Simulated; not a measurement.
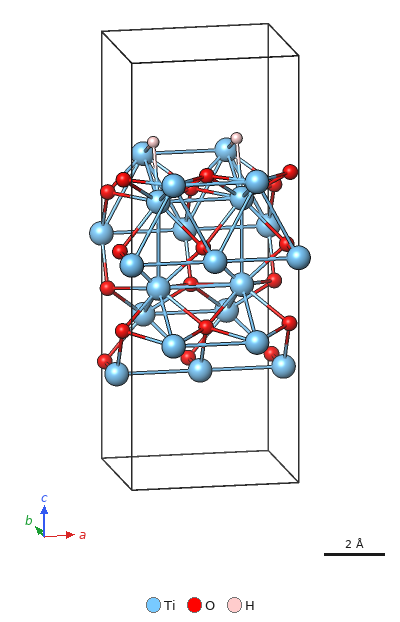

Fig. 1: The input geometry (ball-and-stick view of the 2 × 1 repeat of the cell, with the vacuum cut short, seen slightly off an axis). An atom can appear more than once, as a periodic image.

# Single-point calculation of Ti$_{6}$HO$_{6}$

The run: single-point calculation of Ti$_{6}$HO$_{6}$ (slab, 13 atoms in the cell). Method and program: DFT, PBE, plane waves, PAW, no spin polarisation.

The structure derives from a Materials Project entry. Some settings of this run were made unusual or wrong on purpose.

## The input
```yaml
crystal:
  lattice:
    - [2.8742045074, 0.0, 0.0]
    - [0.0, 5.0176385908, 0.0]
    - [0.0, 0.0, 26.2423374777]
  atoms:
    - { symbol: Ti, position: [0.0, 0.5, 0.3239040732] }
    - { symbol: O, position: [0.0, 0.8934205613, 0.3239040732] }
    - { symbol: Ti, position: [0.5, 0.0, 0.3790998993] }
    - { symbol: O, position: [0.0, 0.3032897194, 0.3890495919] }
    - { symbol: O, position: [0.0, 0.8032897194, 0.4243460329] }
    - { symbol: Ti, position: [0.5, 0.5, 0.4342957254] }
    - { symbol: Ti, position: [0.0, 0.0035442866, 0.4881252507] }
    - { symbol: O, position: [0.0, 0.3945888982, 0.4897955678] }
    - { symbol: Ti, position: [0.5, 0.5021275808, 0.5482412568] }
    - { symbol: O, position: [0.0, 0.7981947802, 0.5512358721] }
    - { symbol: O, position: [0.0, 0.2764491715, 0.5896077693] }
    - { symbol: Ti, position: [0.5, 0.0002490523, 0.5908382912] }
    - { symbol: H, position: [0.5, -0.328586263, 0.6198802523] }
basis:
  ecutwfc: 420
kpoints:
  mp_grid: { grid: [10, 6, 1] }
hamiltonian:
  xc: pbe
scf:
  occupations: { method: fermi_dirac, width: 1.0 }
  max_iter: 80
output:
  forces: true
  eigenvalues: true
efield:
  axis: 3
  dipole_correction: true
  ramp_width: 0.04
```

Run on 2 threads of Intel Xeon (Granite Rapids), 32 GiB of memory available, shared host.

Launch command:
```bash
dft run input.yaml --threads 2 --pin off --max-ram 5120MiB --backend cpu --events-out ev --progress --plain --runs-dir out
```

## Output
```
band count auto-derived: 121 (N_el = 109.0; filled up to band 55; 68 by the electrons, moments and atoms)
Engine: dft, x86_64-unknown-linux-gnu
Pseudopotentials: kind: paw
Pseudopotential: Ti, paw, valence charge 12, recommended cutoff 420 eV (normal), Ti.paw
Pseudopotential: O, paw, valence charge 6, recommended cutoff 420 eV (normal), O.paw
Pseudopotential: H, paw, valence charge 1, recommended cutoff 420 eV (normal), H.paw
Functional definition: PBE
  parameter kappa = 0.804
  parameter beta = 0.06672455060314922
  exchange = pbe_x(kappa = kappa, mu = beta*pi^2/3)
  correlation = pbe_c(beta = beta)
Crystal: 13 atoms, lattice volume = 378.460 Å³
Basis set: ecut = 420 eV, 7411 PW (Γ), exchange–correlation on 40×72×360 points (8 copies of the dense FFT grid, shifted against one another)
Bands: 121, of which v1, the nominal top of the filled ones, is band 55 counted from 1 (54 counted from 0)
Symmetry: 2 space group operations
Space group: Pm (ITA 6), of the structure as read, at distance tolerance 7.2e-5 Å
k-points: 24 of 60 (time reversal used)
Non-local potential: Ti, projectors of the file, l = 0: 3, l = 1: 2, l = 2: 3, l = 3: 1
Non-local potential: O, projectors of the file, l = 0: 2, l = 1: 2, l = 2: 1
Non-local potential: H, projectors of the file, l = 0: 2, l = 1: 1
PAW form: soft (Blöchl's): semilocal exchange-correlation on the pseudo side does not see the compensation charge
PAW one-centre angular grid: Ti, 590 points (default); XC on 64 Gauss nodes
PAW one-centre angular grid: O, 110 points (default); XC on 64 Gauss nodes
PAW one-centre angular grid: H, 110 points (default); XC on 64 Gauss nodes
Initial density: superposition of atomic densities (neutral atoms: chi_scale 0, normalization atom), corrected by the library's trained network
Initial wavefunctions: pseudopotential atomic-orbital guess
Functional: x = pbe(κ = 0.804, μ = 0.2195149727645171), c = pbe(β = 0.06672455060314922)
SCF iter   1: F=—  HF=-18442.615010 eV  |F-HF|=—  |Δ(HF+E_count)|=         —  Δρ=1.77e-2  dr2=2.62e0  ethr=1.77e-3  p=-0.016 e·Å  D=-7.53e-3 V/Å  ΔV_dip=0.20 eV  dr2_dipole=4.80e-1  V_vac-E_F(+/−)=4.74/4.55 eV  ⟨swp⟩=10.5  Hψ=16374  notcnv=0
efield: sawtooth ramp at fractional position 0.9519 (placed from the atoms, in the widest stretch of the axis that holds none; the zero of the levels goes with the place), width 0.0400; the density the first Hamiltonian is built on has a dipole p = -0.016 e·Å; the dipole correction subtracts the counter field D = -7.53e-3 V/Å, which shifts the + side's vacuum level by +0.20 eV against the − side's; the planar-averaged density in the ramp window peaks in size at 4.0e-6 e/Å³
preconditioner: auto → LDOS  [metal: Δε(μ)=0.015 eV  Ē_g=15.478 eV  σ=1.000 eV  W_gap=0.00  n_scr=54 (ndim 8)  ℏωp=14.9 eV  f_vac=0.606  D(μ)=6.94/eV (n_scr^D=36)  β→1.0]
SCF iter   2: F=—  HF=-18442.313952 eV  |F-HF|=—  |Δ(HF+E_count)|=   3.01e-1  Δρ=9.18e-3  dr2=2.37e-1  ethr=1.77e-3  p=-0.025 e·Å  D=-1.19e-2 V/Å  ΔV_dip=0.31 eV  dr2_dipole=9.04e-4  V_vac-E_F(+/−)=5.08/4.76 eV  ⟨swp⟩=2.5  Hψ=4808  notcnv=0
SCF iter   3: F=—  HF=-18442.280629 eV  |F-HF|=—  |Δ(HF+E_count)|=   3.33e-2  Δρ=2.73e-3  dr2=2.76e-2  ethr=2.17e-4  p=-0.020 e·Å  D=-9.72e-3 V/Å  ΔV_dip=0.26 eV  dr2_dipole=1.36e-4  V_vac-E_F(+/−)=5.19/4.94 eV  ⟨swp⟩=2.4  Hψ=4710  notcnv=0
SCF iter   4: F=—  HF=-18442.272179 eV  |F-HF|=—  |Δ(HF+E_count)|=   8.45e-3  Δρ=5.42e-4  dr2=1.10e-3  ethr=2.53e-5  p=-0.020 e·Å  D=-9.49e-3 V/Å  ΔV_dip=0.25 eV  dr2_dipole=3.01e-7  V_vac-E_F(+/−)=5.25/5.00 eV  ⟨swp⟩=3.9  Hψ=6480  notcnv=0
SCF iter   5: F=—  HF=-18442.272996 eV  |F-HF|=—  |Δ(HF+E_count)|=   8.17e-4  Δρ=2.13e-4  dr2=2.02e-4  ethr=1.01e-6  p=-0.018 e·Å  D=-8.66e-3 V/Å  ΔV_dip=0.23 eV  dr2_dipole=2.05e-7  V_vac-E_F(+/−)=5.24/5.01 eV  ⟨swp⟩=3.9  Hψ=5955  notcnv=0
SCF iter   6: F=—  HF=-18442.273032 eV  |F-HF|=—  |Δ(HF+E_count)|=   3.57e-5  Δρ=5.06e-5  dr2=1.17e-5  ethr=1.85e-7  p=-0.018 e·Å  D=-8.44e-3 V/Å  ΔV_dip=0.22 eV  dr2_dipole=4.22e-7  V_vac-E_F(+/−)=5.25/5.03 eV  ⟨swp⟩=3.1  Hψ=4783  notcnv=0
SCF iter   7: F=—  HF=-18442.272374 eV  |F-HF|=—  |Δ(HF+E_count)|=   6.58e-4  Δρ=1.45e-5  dr2=9.27e-7  ethr=1.07e-8  p=-0.018 e·Å  D=-8.41e-3 V/Å  ΔV_dip=0.22 eV  dr2_dipole=1.13e-8  V_vac-E_F(+/−)=5.26/5.04 eV  ⟨swp⟩=4.0  Hψ=6752  notcnv=0
SCF iter   8: F=—  HF=-18442.272373 eV  |F-HF|=—  |Δ(HF+E_count)|=   3.87e-7  Δρ=6.40e-6  dr2=1.60e-7  ethr=9.17e-11  p=-0.018 e·Å  D=-8.42e-3 V/Å  ΔV_dip=0.22 eV  dr2_dipole=2.99e-9  V_vac-E_F(+/−)=5.26/5.04 eV  ⟨swp⟩=16.5  Hψ=16988  notcnv=0
SCF iter   9: F=-18442.272373 eV  HF=-18442.272373 eV  |F-HF|=1.42e-8  |Δ(HF+E_count)|=   1.03e-8  Δρ=1.79e-6  dr2=1.15e-8  ethr=9.17e-11  p=-0.018 e·Å  D=-8.41e-3 V/Å  ΔV_dip=0.22 eV  dr2_dipole=5.37e-10  V_vac-E_F(+/−)=5.26/5.04 eV  ⟨swp⟩=6.1  Hψ=10559  notcnv=0
WARN: efield: at this solve's end the planar-averaged density reaches 1.08e-4 e/Å³ inside the ramp window [0.9138, 0.0300] (bound 1e-5 e/Å³); the window's nearer edge stands 7.71 Å from this solve's nearest atom along the axis. Its work functions, free energy, forces, stress, dipole, levels and responses can be off, and this figure does not tell by how much. The cell may have no vacuum along `efield.axis`. A short vacuum, a low `basis.ecutwfc` or `basis.ecutrho_ratio` and negative occupations (`scf.occupations.method`) can put density there. See the manual's quickstart, § The vacuum guard
SCF 1 converged in 9 iterations: F = -18442.272373 eV  dr2 = 1.15e-8
  greatest PAW one-centre occupation: 0.999 electrons in one spin orbital (limit 2), on the Ti atom at site 2 (counted from 0), in its partial waves of l = 0
```

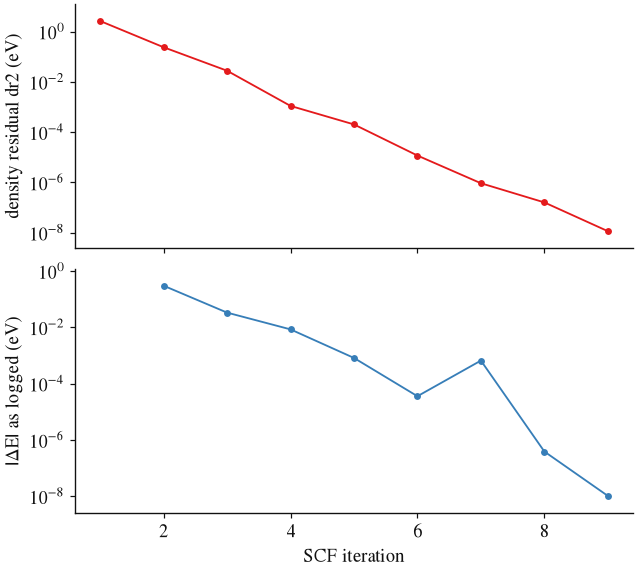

Fig. 2: Convergence of the self-consistent field: density residual dr2 and size of the energy change against the SCF iteration. The residual falls at every step.

```
SCF converged after 9 iterations
Free energy (F): -18442.272373 eV
Harris-Foulkes:  -18442.272373 eV  (|F-HF|=1.42e-8)
Internal energy: -18419.752505 eV  (E = F + TS)
E sigma→0 (E₀):  -18431.012439 eV
Entropy (-TS):   -22.519869 eV (-1732.298 meV/atom)
Fermi energy:    1.766592 eV
Dipole field:    D = -0.008386 V/Å  (p = -0.017540 e·Å, saw-weighted, corrected)
Work function:   Φ+ = 5.2581 eV (in doubt: plateau slope 2.5e-2 eV/Å)   Φ− = 5.0398 eV (in doubt: plateau slope 2.7e-2 eV/Å)
Levels:          The Fermi level and band energies are counted from a zero that moves with the ramp; work functions are not
Vacuum region:   at the solve's end the planar-averaged density reaches 1.08e-4 e/Å³ inside the ramp window [0.9138, 0.0300] (bound 1e-5 e/Å³)
--- Per-component energies (eV) ---
  E_band       = -2134.269839
  E_kinetic    = 2722.838677
  E_local      = -154190.391610  (includes V_loc(G=0)·N_el)
  E_nonlocal   = 348.957977
  E_hartree    = 75771.849734
  E_xc         = -1039.069907
  E_vxc        = -1312.134805  (∫ρ·V_xc dr)
  E_paw        = -7240.259096  (= ΣΔE_a)
  E_vpaw       = -1247.018406  (= ΣTr[D̂ρ^β])
  E_aug_tail   = 0.014201  (compensation charges beyond the density's cutoff)
  E_efield     = 0.000074  (sawtooth field / dipole correction)
  E_vefield    = -0.227566  (∫n·V_field dr)
  E_ewald      = 65206.307446
  E_smearing   = -22.519869  (= −TS)
  E_closure    = 0.000000  (closes the sum)
  Σ components = -18442.272373   (vs F -18442.272373, Δ=0.00e0)
--- Forces (eV/Å), atoms counted from 1 ---
  atom   1  Ti     0.00000000     0.97074378    -0.85160778
  atom   2  O      0.00000000    -0.32315480     0.73832911
  atom   3  Ti     0.00000000    -0.65004338    -1.92960578
  atom   4  O      0.00000000    -0.01856477     0.16574857
  atom   5  O      0.00000000    -0.23024668    -0.20778911
  atom   6  Ti     0.00000000    -0.03866142     0.25611748
  atom   7  Ti     0.00000000     0.28650741    -0.08101481
  atom   8  O      0.00000000     0.39018258    -0.03224419
  atom   9  Ti     0.00000000    -0.54298478     0.65491950
  atom  10  O      0.00000000    -0.20423516     0.00840697
  atom  11  O      0.00000000     0.26109194    -0.05385754
  atom  12  Ti     0.00000000     0.25204114     1.18658483
  atom  13  H      0.00000000    -0.15266616     0.14627295
  max |Σ_I F_I| component: 2.60e-4 eV/Å
--- Band table (eV; the first three rows and the last of 24) ---
  k-point 0: bands = ["-55.3750", "-55.3470", "-55.2959", "-55.0588", "-54.9505", "-54.9306", "-32.0091", "-31.9283", "-31.8147", "-31.6732", "-31.6060", "-31.5653", "-31.5161", "-31.5152", "-31.4959", "-31.4365", "-31.3868", "-31.3636", "-31.3224", "-31.2941", "-31.2366", "-31.2183", "-30.9597", "-30.9066", "-19.2519", "-18.8361", "-18.1015", "-18.0266", "-17.2918", "-16.5727", "-6.3595", "-6.2295", "-5.3791", "-5.0805", "-4.9165", "-4.4621", "-4.4033", "-4.0939", "-3.7321", "-3.7236", "-3.2695", "-3.2376", "-2.8302", "-2.7920", "-2.6484", "-2.4697", "-2.0073", "-1.5510", "-1.3512", "-0.5987", "-0.1094", "0.8843", "1.2398", "1.7026", "2.2006", "2.4004", "2.6787", "3.0000", "3.2308", "3.2898", "3.5368", "3.7160", "3.7197", "3.8154", "3.9402", "3.9642", "4.2034", "4.3109", "4.3452", "4.4426", "4.5604", "4.6309", "4.6597", "4.9119", "5.2149", "5.2484", "5.3126", "5.4062", "5.8429", "5.9444", "5.9664", "6.0712", "6.7169", "6.8530", "6.9704", "7.4836", "8.1944", "8.7197", "8.9631", "9.1286", "9.9871", "10.0778", "10.5147", "10.8657", "11.4043", "11.8249", "12.0168", "12.1459", "12.2093", "12.3335", "12.5610", "12.6375", "12.7826", "13.0323", "13.6080", "13.7384", "13.9403", "14.3609", "14.5440", "14.7625", "15.0073", "15.7586", "15.8811", "16.2360", "16.3317", "16.8327", "16.9982", "17.3746", "17.6313", "17.7972", "17.9361"]
  k-point 1: bands = ["-55.3733", "-55.3436", "-55.2991", "-55.0605", "-54.9506", "-54.9308", "-31.9840", "-31.9182", "-31.8323", "-31.6957", "-31.6006", "-31.5431", "-31.5171", "-31.5124", "-31.4931", "-31.4396", "-31.3900", "-31.3660", "-31.3315", "-31.2966", "-31.2388", "-31.2270", "-30.9599", "-30.9068", "-19.1761", "-18.7872", "-18.1620", "-18.0527", "-17.3320", "-16.5654", "-6.3098", "-6.1381", "-5.5222", "-5.2633", "-4.8615", "-4.4143", "-4.2506", "-4.0628", "-3.9305", "-3.7403", "-3.3270", "-3.2768", "-2.8796", "-2.8343", "-2.6230", "-2.4778", "-2.0243", "-1.4757", "-1.3691", "-0.5235", "-0.0660", "0.9469", "1.0648", "1.6952", "2.1664", "2.6506", "2.8728", "3.1160", "3.3029", "3.3276", "3.4219", "3.5665", "3.7963", "3.8766", "3.9884", "4.0336", "4.2180", "4.3636", "4.3727", "4.4893", "4.5458", "4.6823", "4.7600", "4.9883", "5.1480", "5.1963", "5.3337", "5.5645", "5.7809", "5.8493", "6.1076", "6.2039", "6.7062", "6.7904", "7.0289", "7.3856", "8.0551", "8.4343", "8.6321", "8.9266", "9.5126", "9.9890", "10.1832", "10.3473", "10.9016", "11.1196", "11.5003", "12.0828", "12.2101", "12.3251", "12.8310", "13.1034", "13.2057", "13.8624", "14.0645", "14.2244", "14.4083", "14.6833", "14.8471", "15.0236", "15.4468", "15.8645", "16.1139", "16.3086", "16.5931", "16.9057", "17.1916", "17.4640", "17.5560", "17.8366", "18.0653"]
  k-point 2: bands = ["-55.3697", "-55.3347", "-55.3079", "-55.0641", "-54.9508", "-54.9311", "-31.9286", "-31.9009", "-31.8452", "-31.7404", "-31.6014", "-31.5316", "-31.5064", "-31.4997", "-31.4866", "-31.4470", "-31.4067", "-31.3683", "-31.3469", "-31.3006", "-31.2433", "-31.2400", "-30.9602", "-30.9074", "-18.9742", "-18.6701", "-18.3501", "-18.1094", "-17.4102", "-16.5502", "-6.2032", "-5.9804", "-5.7029", "-5.4856", "-4.8020", "-4.3415", "-4.3023", "-4.0480", "-3.9806", "-3.7863", "-3.4547", "-3.3589", "-3.0711", "-2.9481", "-2.5434", "-2.5140", "-1.9801", "-1.4044", "-1.2640", "-0.3458", "0.0104", "0.8033", "1.0481", "1.4143", "2.3216", "2.8272", "2.9528", "3.1380", "3.5013", "3.5377", "3.7365", "3.7691", "3.8868", "3.9004", "4.0338", "4.0888", "4.2205", "4.3436", "4.4360", "4.5332", "4.6364", "4.8570", "4.9109", "4.9944", "5.1068", "5.1983", "5.2906", "5.6063", "5.6584", "6.0876", "6.2609", "6.3344", "6.5715", "6.9427", "7.1180", "7.4710", "7.6993", "7.9995", "8.3603", "8.5115", "8.7332", "8.9395", "9.4390", "9.5271", "10.2868", "10.4930", "11.3152", "11.6393", "12.6137", "12.6817", "13.0269", "13.3220", "13.9091", "14.0946", "14.3749", "14.7078", "14.9053", "15.4792", "15.6724", "16.1608", "16.4056", "16.6787", "16.7708", "16.9226", "17.0678", "17.2424", "17.5674", "17.6729", "17.8641", "17.9341", "18.0481"]
  k-point 23: bands = ["-55.3132", "-55.2703", "-55.2618", "-55.0073", "-54.9041", "-54.8854", "-32.0844", "-32.0041", "-32.0003", "-31.8310", "-31.7527", "-31.7254", "-31.6847", "-31.6463", "-31.4920", "-31.4537", "-31.3809", "-31.3696", "-31.3550", "-31.3478", "-31.3440", "-31.2922", "-31.2729", "-31.2029", "-18.4565", "-18.2805", "-18.2620", "-18.0065", "-17.3112", "-16.2852", "-6.0348", "-5.7226", "-5.6630", "-5.5893", "-5.4032", "-5.2180", "-5.0506", "-4.6425", "-4.5099", "-4.3743", "-4.1459", "-3.9009", "-3.5288", "-3.3889", "-2.9858", "-2.3883", "-2.3085", "-1.7319", "-1.0408", "0.4863", "0.9071", "1.0022", "1.9978", "2.2622", "2.7860", "2.9222", "3.4705", "3.5536", "3.6825", "3.8451", "3.8997", "4.1133", "4.2343", "4.4012", "4.4875", "4.4881", "4.6126", "4.7532", "4.7684", "4.8104", "5.0720", "5.5995", "5.6659", "5.6952", "5.8440", "5.9207", "5.9731", "6.0264", "6.2734", "6.3409", "7.0068", "8.6874", "9.6982", "9.8116", "10.5526", "10.6337", "10.7353", "10.8484", "10.8736", "11.1226", "11.2502", "11.7427", "11.9284", "12.0593", "12.1053", "12.1936", "12.3681", "12.4141", "12.5104", "12.5444", "12.6854", "12.8033", "13.2432", "13.2895", "13.3670", "13.5744", "13.6692", "13.7106", "14.1240", "14.2602", "14.3238", "14.6153", "14.8142", "14.8227", "15.1093", "15.1432", "15.2095", "15.3488", "15.6301", "15.7757", "15.7819"]
```

## Outcome

- outcome: converged
- electrons treated: 109
- free energy: −18442.2724 eV
- Fermi energy: 1.767 eV
- gap on the k-point mesh: none (metallic)
- largest force (length of the vector): 2.036 eV/Å
- wall time: 33 s (CPU time 65 s)
- peak memory: 1.3 GiB

## What went wrong

The input was spoiled on purpose: a smearing of electronvolts (`scf.occupations`). So wide a smearing fills empty bands and washes out gaps and moments. The program still converged, but the numbers can't be taken as results for the intended system. Warnings of the run: the density in the vacuum is higher than it should be, so vacuum levels may be off.
